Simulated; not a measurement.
# Single-point calculation, with input and output: Si9O19 (charge −1) (part 1 of 2)

Si9O19 (defect cell, 28 atoms in the cell, total charge −1), computed with DFT, PBE, plane waves, PAW, spin-polarised.

The structure derives from a Materials Project entry.

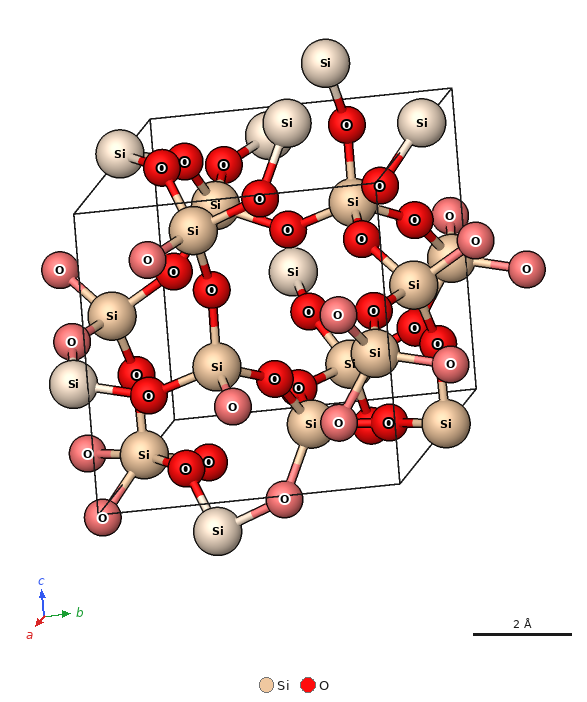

Figure 1. The structure as given in the input (ball-and-stick view of the cell of the calculation, seen slightly off an axis; neighbours outside the cell are drawn fainter). An atom can appear more than once, as a periodic image. Near neighbours in the periodic cell (some may lie outside the picture): Si has 4 O at 1.60 to 1.65 Å; Si has 5 O at 1.65 to 1.77 Å; O has 2 Si at 1.60 to 1.77 Å; O has 1 Si at 1.65 Å.

### The input
```yaml
crystal:
  lattice:
    - [5.0200429224, 0.0, -5.5094745278]
    - [-2.5100214612, -4.3474846989, -5.5094745278]
    - [-2.5100214612, 4.3474846988, -5.5094745278]
  atoms:
    - { symbol: Si, position: [0.5246203661, 0.9672746369, 0.5140951694] }
    - { symbol: Si, position: [0.1778497899, 0.6405991702, 0.1756007504], spin: 0.111 }
    - { symbol: Si, position: [0.8331974443, 0.3422671641, 0.8573552666] }
    - { symbol: Si, position: [0.967733953, 0.9448920111, 0.4295028612] }
    - { symbol: Si, position: [0.5981935664, 0.6140782067, 0.1117843232] }
    - { symbol: Si, position: [0.2911396728, 0.2722954801, 0.7767376561] }
    - { symbol: Si, position: [0.8666044245, 0.3930740854, 0.4092553054] }
    - { symbol: Si, position: [0.5676722081, 0.0484650224, 0.0586259471], spin: 0.111 }
    - { symbol: Si, position: [0.2348444869, 0.7101116463, 0.723962276] }
    - { symbol: O, position: [0.4218608488, 0.1540085936, 0.6105641664] }
    - { symbol: O, position: [0.0952199845, 0.8427775183, 0.2496698782], spin: 0.111 }
    - { symbol: O, position: [0.7639553349, 0.5514142207, 0.9202328037] }
    - { symbol: O, position: [0.6977660251, 0.2189570407, 1.0359745241], spin: 0.111 }
    - { symbol: O, position: [0.4340015849, 0.7838790082, 0.6573505248] }
    - { symbol: O, position: [0.0537455959, 0.4866988104, 0.3269458176] }
    - { symbol: O, position: [0.387020957, 0.2088685413, 0.9595443346] }
    - { symbol: O, position: [0.0829053013, 0.8659537599, 0.6010586777] }
    - { symbol: O, position: [0.6952846293, 0.5328339292, 0.3010293948], spin: 0.111 }
    - { symbol: O, position: [0.7919115905, 0.3757074564, 0.6434311003] }
    - { symbol: O, position: [0.4872163842, 0.0216488662, 0.3011763268] }
    - { symbol: O, position: [0.1492803766, 0.6865803011, 0.9570272793], spin: 0.111 }
    - { symbol: O, position: [0.9361468912, 0.1806335538, 0.3583384997] }
    - { symbol: O, position: [0.501183588, 0.8441504094, 0.0627140812], spin: 0.111 }
    - { symbol: O, position: [0.2827823065, 0.502529839, 0.6703861583] }
    - { symbol: O, position: [0.7563782715, 0.8932707816, 0.5094257853], spin: 0.111 }
    - { symbol: O, position: [0.4034660187, 0.5275157723, 0.178788247] }
    - { symbol: O, position: [0.0666975884, 0.2486724491, 0.8429046997] }
    - { symbol: O, position: [0.7818207702, 0.9541801224, -0.072645389], spin: 0.111 }
  host:
    lattice:
      - [5.0200429224, 0.0, 0.0]
      - [-2.5100214612, 4.3474846988, 0.0]
      - [0.0, 0.0, 5.5094745278]
    atoms:
      - { symbol: Si, position: [0.5234748573, 0.5234748573, 0.0] }
      - { symbol: Si, position: [0.0, 0.4765251427, 0.6666666667] }
      - { symbol: Si, position: [0.4765251427, 0.0, 0.3333333333] }
      - { symbol: O, position: [0.2557642158, 0.4144596224, 0.7945742454] }
      - { symbol: O, position: [0.5855403776, 0.8413045934, 0.1279075787] }
      - { symbol: O, position: [0.1586954066, 0.7442357842, 0.461240912] }
      - { symbol: O, position: [0.4144596224, 0.2557642158, 0.2054257546] }
      - { symbol: O, position: [0.7442357842, 0.1586954066, 0.538759088] }
      - { symbol: O, position: [0.8413045934, 0.5855403776, 0.8720924213] }
total_charge: -1
basis:
  ecutwfc: "600 eV"
  xc_grid: 2
kpoints:
  mp_grid: { grid: [2, 2, 2], shift: [0.5, 0.5, 0.5] }
hamiltonian:
  xc: pbe
  pseudopotentials: { kind: paw, source: dft }
scf:
  occupations: { method: gaussian, width: 0.01 }
output:
  forces: true
  eigenvalues: true
magnetization:
  spin_polarized: true
```

Run on 4 threads of Arm Neoverse V1, 24 GiB of memory available, shared host.

Run as:
```bash
dft run input.yaml --threads 4 --pin off --max-ram 10240MiB --backend cpu --events-out ev --progress --plain --runs-dir out
```

### Output
```
Warning: basis.ecutwfc = 600 eV is below the records' recommended 930 eV, and the density's cutoff is lower with it unless basis.ecutrho_ratio is high enough to keep the records' density cutoff: compare with a run at a higher cutoff
Engine: dft, aarch64-unknown-linux-gnu
Pseudopotentials: kind: paw
Pseudopotential: Si, paw, valence charge 4, recommended cutoff 460 eV (normal), Si.paw
Pseudopotential: O, paw, valence charge 6, recommended cutoff 930 eV (normal), O.paw
Functional definition: PBE
  parameter kappa = 0.804
  parameter beta = 0.06672455060314922
  exchange = pbe_x(kappa = kappa, mu = beta*pi^2/3)
  correlation = pbe_c(beta = beta)
Crystal: 28 atoms, lattice volume = 360.726 Å³
Basis set: ecut = 600 eV, 11993 PW (Γ), exchange–correlation on 144×144×144 points (8 copies of the dense FFT grid, shifted against one another)
Bands: 104, of which v1, the nominal top of the filled ones, is band 76 counted from 1 (75 counted from 0)
Symmetry: 1 space group operations
Space group: P1 (ITA 1), of the structure as read, at distance tolerance 7.1e-5 Å
Magnetic group: BNS 1.1 (UNI 1), of the structure as read, at distance tolerance 7.1e-5 Å
k-points: 4 of 8 (time reversal used)
Non-local potential: Si, projectors of the file, l = 0: 2, l = 1: 3, l = 2: 1
Non-local potential: O, projectors of the file, l = 0: 2, l = 1: 2, l = 2: 1
PAW form: soft (Blöchl's): semilocal exchange-correlation on the pseudo side does not see the compensation charge
PAW one-centre angular grid: Si, 110 points (default); XC on 64 Gauss nodes
PAW one-centre angular grid: O, 110 points (default); XC on 64 Gauss nodes
Initial density: superposition of atomic densities (chi_scale 0.1, normalization cell, long waves kept (reshape's long-wave potential 0.08 eV rms))
Starting moments: Σ|m| = 0.999 μB on 9 of 28 sites
Initial wavefunctions: pseudopotential atomic-orbital guess
Functional: x = pbe(κ = 0.804, μ = 0.2195149727645171), c = pbe(β = 0.06672455060314922)
SCF iter   1: F=—  HF=-16532.995724 eV  |F-HF|=—  |Δ(HF+E_count)|=         —  Δρ=6.24e-2 (↑5.85e-2 ↓6.24e-2)  dr2=4.35e1  dr2_m=8.56e-1  M=1.000 μB ∫|m|=1.089 μB  β_m=0.30  ethr=3.10e-3  ⟨swp⟩=8.8  Hψ=4522  notcnv=0  defer=4
preconditioner: auto → Resta (q_TF=auto, 2.360 Å⁻¹)  ε∞=2.9  [insulator: Δε(μ)=0.164 eV  Ē_g=17.463 eV  σ=0.010 eV  W_gap=1.00  n_scr=88 (ndim 8)  ℏωp=24.0 eV  f_vac=0.016  D(μ)=0.00/eV (n_scr^D=0)  ε∞_Penn≈2.9]
spin=Collinear: Resta preconditioning applied to the charge; magnetization (m = ρ↑ − ρ↓) channel mixes plain (no charge-response kernel on spin).
SCF iter   2: F=—  HF=-16523.229243 eV  |F-HF|=—  |Δ(HF+E_count)|=    9.77e0  Δρ=3.10e-2 (↑2.88e-2 ↓3.10e-2)  dr2=9.81e0  dr2_m=3.89e-1  M=1.000 μB ∫|m|=1.085 μB  β_m=0.30  ethr=3.10e-3  ⟨swp⟩=3.0  Hψ=1618  notcnv=0  defer=191
SCF iter   3: F=—  HF=-16521.366738 eV  |F-HF|=—  |Δ(HF+E_count)|=    1.86e0  Δρ=1.77e-2 (↑1.64e-2 ↓1.77e-2)  dr2=1.38e0  dr2_m=2.00e-1  M=1.000 μB ∫|m|=1.091 μB  β_m=0.30  ethr=3.10e-3  ⟨swp⟩=2.2  Hψ=1396  notcnv=0  defer=189
SCF iter   4: F=—  HF=-16521.423982 eV  |F-HF|=—  |Δ(HF+E_count)|=   5.72e-2  Δρ=7.02e-3 (↑6.08e-3 ↓7.02e-3)  dr2=6.06e-2  dr2_m=1.27e-1  M=1.000 μB ∫|m|=1.092 μB  β_m=0.30  ethr=9.15e-4  ⟨swp⟩=2.5  Hψ=1074  notcnv=0  defer=191
SCF iter   5: F=—  HF=-16521.482584 eV  |F-HF|=—  |Δ(HF+E_count)|=   5.86e-2  Δρ=4.92e-3 (↑4.92e-3 ↓4.80e-3)  dr2=1.37e-2  dr2_m=7.25e-2  M=1.000 μB ∫|m|=1.091 μB  β_m=0.30  ethr=4.01e-5  ⟨swp⟩=2.2  Hψ=1298  notcnv=0  defer=191
SCF iter   6: F=—  HF=-16521.513930 eV  |F-HF|=—  |Δ(HF+E_count)|=   3.13e-2  Δρ=3.71e-3 (↑3.71e-3 ↓3.48e-3)  dr2=3.78e-3  dr2_m=4.15e-2  M=1.000 μB ∫|m|=1.093 μB  β_m=0.30  ethr=9.05e-6  ⟨swp⟩=3.0  Hψ=1163  notcnv=0  defer=191
SCF iter   7: F=—  HF=-16521.530140 eV  |F-HF|=—  |Δ(HF+E_count)|=   1.62e-2  Δρ=2.69e-3 (↑2.69e-3 ↓2.69e-3)  dr2=3.11e-4  dr2_m=2.38e-2  M=1.000 μB ∫|m|=1.095 μB  β_m=0.30  ethr=2.50e-6  ⟨swp⟩=3.0  Hψ=1250  notcnv=0  defer=191
Mixer restart at iter 7: flushing history
spin-set hold released at iteration 7 (site moments contracting): the magnetisation degrees of freedom join the quasi-Newton model from the next iteration; the mixer history was flushed
SCF iter   8: F=—  HF=-16521.536718 eV  |F-HF|=—  |Δ(HF+E_count)|=   6.58e-3  Δρ=2.15e-3 (↑2.00e-3 ↓2.15e-3)  dr2=4.41e-4  dr2_m=1.41e-2  M=1.000 μB ∫|m|=1.097 μB  β_m=0.65  ethr=2.06e-7  ⟨swp⟩=3.1  Hψ=1463  notcnv=0  defer=191
SCF iter   9: F=—  HF=-16521.546319 eV  |F-HF|=—  |Δ(HF+E_count)|=   9.60e-3  Δρ=4.65e-4 (↑4.65e-4 ↓3.98e-4)  dr2=1.78e-3  dr2_m=2.77e-5  M=1.000 μB ∫|m|=1.103 μB  β_m=0.54  ethr=2.06e-7  ⟨swp⟩=4.0  Hψ=1779  notcnv=0  defer=191
SCF iter  10: F=—  HF=-16521.545970 eV  |F-HF|=—  |Δ(HF+E_count)|=   3.48e-4  Δρ=1.23e-4 (↑1.06e-4 ↓1.23e-4)  dr2=9.91e-5  dr2_m=2.77e-5  M=1.000 μB ∫|m|=1.103 μB  β_m=0.69  ethr=2.06e-7  ⟨swp⟩=3.0  Hψ=1389  notcnv=0  defer=191
SCF iter  11: F=—  HF=-16521.546748 eV  |F-HF|=—  |Δ(HF+E_count)|=   7.78e-4  Δρ=4.06e-5 (↑3.76e-5 ↓4.06e-5)  dr2=1.41e-5  dr2_m=1.50e-6  M=1.000 μB ∫|m|=1.103 μB  β_m=0.66  ethr=6.57e-8  ⟨swp⟩=2.0  Hψ=1217  notcnv=0  defer=191
SCF iter  12: F=—  HF=-16521.546748 eV  |F-HF|=—  |Δ(HF+E_count)|=   4.23e-7  Δρ=1.67e-5 (↑1.67e-5 ↓1.62e-5)  dr2=2.31e-6  dr2_m=2.04e-7  M=1.000 μB ∫|m|=1.103 μB  β_m=0.63  ethr=9.31e-9  ⟨swp⟩=2.5  Hψ=1208  notcnv=0  defer=191
SCF iter  13: F=—  HF=-16521.546748 eV  |F-HF|=—  |Δ(HF+E_count)|=   1.88e-7  Δρ=6.06e-6 (↑5.38e-6 ↓6.06e-6)  dr2=2.49e-7  dr2_m=3.73e-8  M=1.000 μB ∫|m|=1.103 μB  β_m=0.76  ethr=1.53e-9  ⟨swp⟩=2.0  Hψ=1117  notcnv=0  defer=191
SCF iter  14: F=—  HF=-16521.546748 eV  |F-HF|=—  |Δ(HF+E_count)|=   1.93e-7  Δρ=4.04e-6 (↑3.28e-6 ↓4.04e-6)  dr2=1.38e-7  dr2_m=4.08e-9  M=1.000 μB ∫|m|=1.103 μB  β_m=0.66  ethr=6.62e-11  ⟨swp⟩=18.5  Hψ=5378  notcnv=0
SCF iter  15: F=-16521.546748 eV  HF=-16521.546748 eV  |F-HF|=3.90e-9  |Δ(HF+E_count)|=  3.60e-10  Δρ=4.98e-7 (↑4.98e-7 ↓4.25e-7)  dr2=2.44e-9  dr2_m=9.00e-11  M=1.000 μB ∫|m|=1.103 μB  ethr=6.62e-11  ⟨swp⟩=5.6  Hψ=2837  notcnv=0
SCF 1 converged in 15 iterations: F = -16521.546748 eV  dr2 = 2.44e-9
  greatest PAW one-centre occupation: 0.550 electrons in one spin orbital (limit 2), on the O atom at site 27 (counted from 0), in its partial waves of l = 0
```

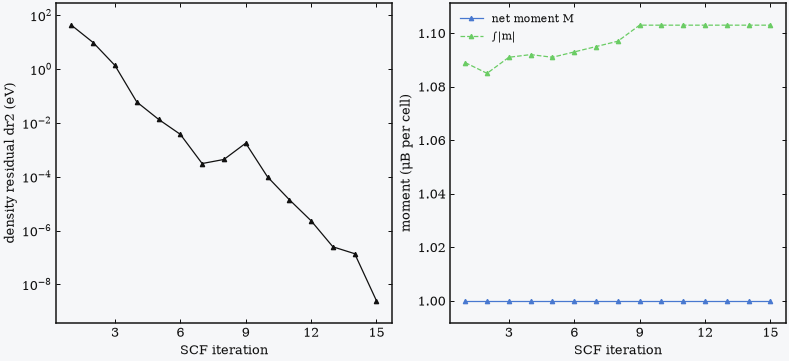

Figure 2. Convergence of the self-consistent field: density residual dr2 and magnetic moment against the SCF iteration. The residual comes down, with one marked jump up, by a factor of about 4, at step 9. The net moment stays at 1.0 μB per cell.

```
SCF converged after 15 iterations
Magnetization: 1.0000 μB (76.0000 up, 75.0000 down)
Absolute magnetization: 1.1033 μB (∫|ρ↑−ρ↓|, with the PAW one-centre terms)
Spin contamination: 0.0030 ħ² per cell (⟨S²⟩ above its minimum at these occupations)
Per-site moments (μB) at R_I (Å): [(-2.305283399094058e-5, 0.6600027903291671), (4.1972210215321764e-5, 0.6687352604551895), (-0.0005981470729445713, 0.6636169649349976), (1.822233485526028e-5, 0.6671862099643515), (-0.0002736012719219162, 0.6616679370378962), (-7.640829443323667e-5, 0.6632801309304158), (-4.617365290183738e-5, 0.6664846855758085), (-0.004905523446528411, 0.6807246829675605), (-6.67915149628181e-6, 0.6668156512268849), (-6.855064573013588e-5, 0.6700188271347075), (0.0011851757237867637, 0.6720847246192329), (0.008521443108978639, 0.6794378179044874), (0.13615245326814915, 0.6636169649349976), (-3.783369984099933e-5, 0.6687659312821687), (-1.3084856621625479e-6, 0.6664846855758085), (-0.0009298136930908841, 0.6632801309304158), (0.00011000933933460125, 0.6668156512268849), (-0.0002201088137925631, 0.6699185454923714), (-0.0006161030991947445, 0.6719860819271862), (-0.000365189929274341, 0.6600027903291671), (2.8235330134934882e-5, 0.668182454586329), (-6.371668799098948e-6, 0.6707314112128842), (0.07635609709154179, 0.6616679370378962), (-1.7179883006044195e-5, 0.6691379120180143), (0.00041180946980133993, 0.6684195512685539), (0.005365840816378454, 0.6709577981752524), (-0.0004841584443550469, 0.6750676325205789), (0.5668410041210352, 0.6807246829675605)]
Free energy (F): -16521.546748 eV
Harris-Foulkes:  -16521.546748 eV  (|F-HF|=3.90e-9)
Internal energy: -16521.546748 eV  (E = F + TS)
```

The run behind this (28 atoms in its input) needed 36 s of wall time on 4 threads of Arm Neoverse V1. The machine was shared with other jobs. The program was a development build.
